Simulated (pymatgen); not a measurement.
# KPO₃ seen with X-rays and with neutrons

KPO₃ (space group Pnma, No. 62); a = 4.540 Å, b = 5.890 Å and c = 12.800 Å. The two patterns below are simulations from the same structure, for Cu Kα radiation (1.5418 Å) and neutrons of 1.909 Å (without magnetic scattering). The axis d doesn’t depend on the wavelength, so lines of the same planes stand at the same place.

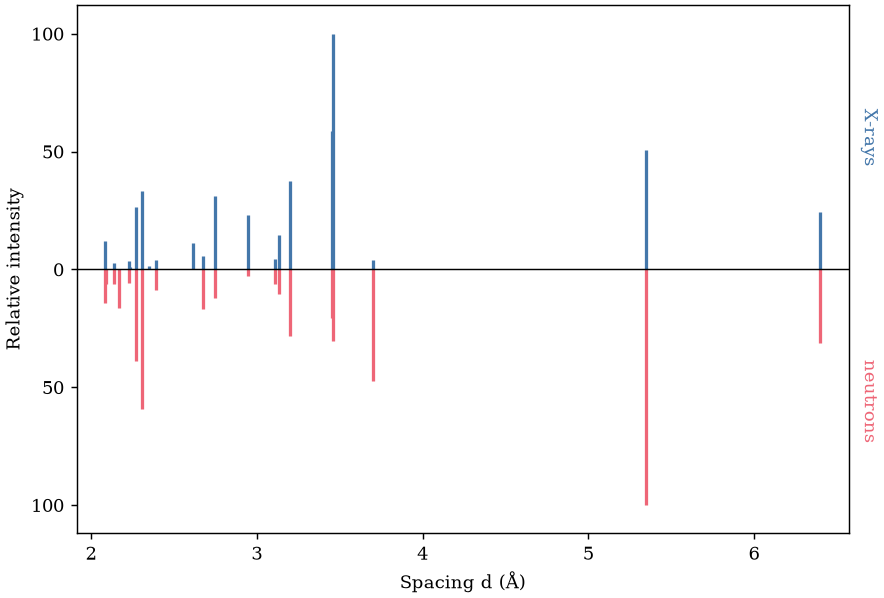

In the range that both cover, (111) (d = 3.462 Å) is the strongest line with X-rays and (011) (d = 5.351 Å) with neutrons. (011) goes from 51 % with X-rays to 100 % with neutrons. (111) goes from 100 % with X-rays to 30 % with neutrons. X-rays scatter from electrons, so K with 19 of them outweighs O with 8, and the atoms' scattering falls off towards small d. Neutrons scatter from nuclei, without such a fall-off, and with scattering lengths that have nothing to do with the number of electrons: 3.7 fm for K, 5.1 fm for P and 5.8 fm for O. The X-ray pattern was computed with B factors of 1.1 to 1.7 Å², the neutron pattern with the atoms at rest. Both patterns are scaled to their strongest line in the range shown; lines under about 2 % are missing.

Wall times of the underlying runs (pymatgen, KPO3), all on 1 thread of AMD EPYC 7R43 (Zen 3), shared host:

| run | wall time |
| --- | --- |
| X-ray powder pattern | 2.8 s |
| neutron powder pattern | 3.9 s |
